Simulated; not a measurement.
# Relaxation around H on the N site in Li₉S₃N

H on the N site in Li₉S₃N, a crystal with space group Pm3̄m: charge state +1, in a supercell of 104 atoms whose total spin moment was set to 1 μB. The atoms were relaxed with PBEsol.

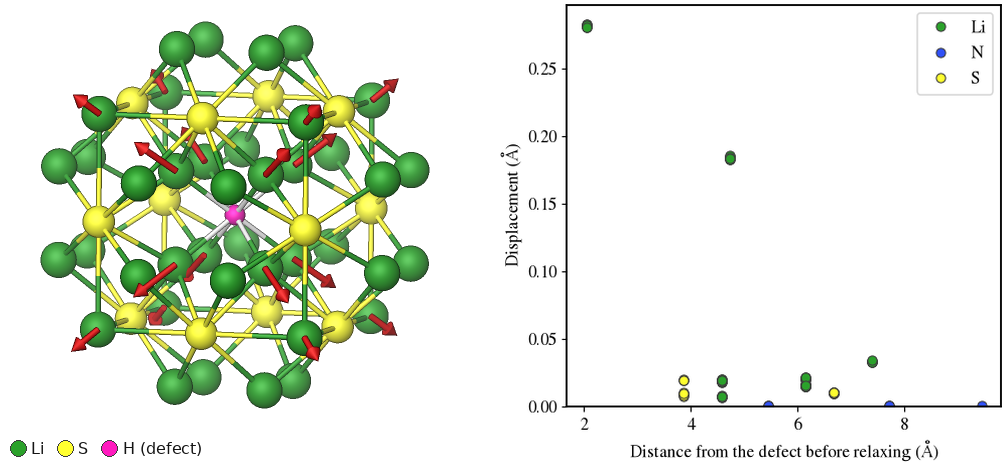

Left: the surroundings of the defect before relaxing, with arrows 5 times as long as the displacements. Right: how far each other atom moves.

The nearest neighbours of the H atom are eight Li. Their distance from it grows from 2.05 to 2.33 Å on average. The largest displacement of another atom is 0.28 Å; beyond 5.5 Å, half the shortest distance between a defect and its periodic image, no atom moves by more than 0.04 Å.

Run time: 4.2 min on 4 threads of Arm Neoverse V1, shared host (relaxation of atoms, PBEsol, spin-polarised, Li72HS24N7, 104 atoms, charge +1, k-mesh 1×1×1, cutoff 420 eV).
